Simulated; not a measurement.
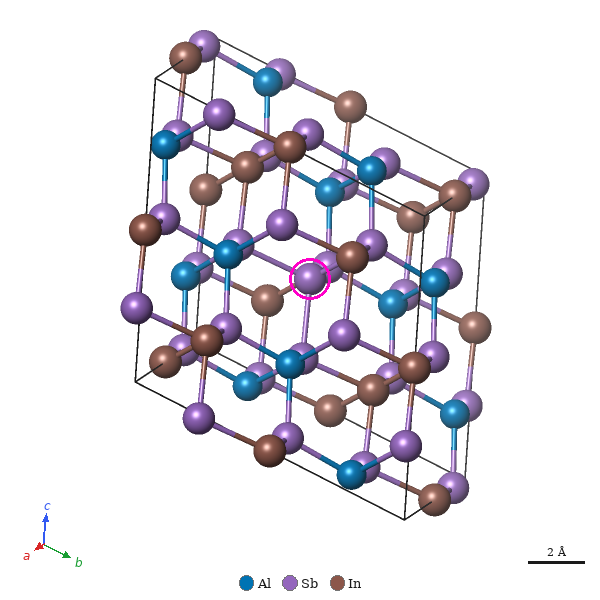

Ball-and-stick drawing of the structure, looking slightly off an axis. Atoms at the boundary of the supercell (the box) are drawn once for each face, edge or corner they touch. The host is AlInSb₂, in a cell of 32 sites, and the cell carries a charge of +2. A ring marks the defect's site.

**Identify the point defect.**

Antimony on an indium site (an antisite). It is bonded to four Sb in a tetrahedral arrangement at about 2.9 Å.

The atoms were relaxed in the host's cell with the program, DFT PBE, scalar-relativistic, plane waves, PAW.

Cost: the PBE relaxation behind this (32 atoms in its input) took 24 s of wall time on 4 threads of Arm Neoverse V2, with a peak memory of 1.2 GiB. The machine was shared with other jobs. The program was a development build.
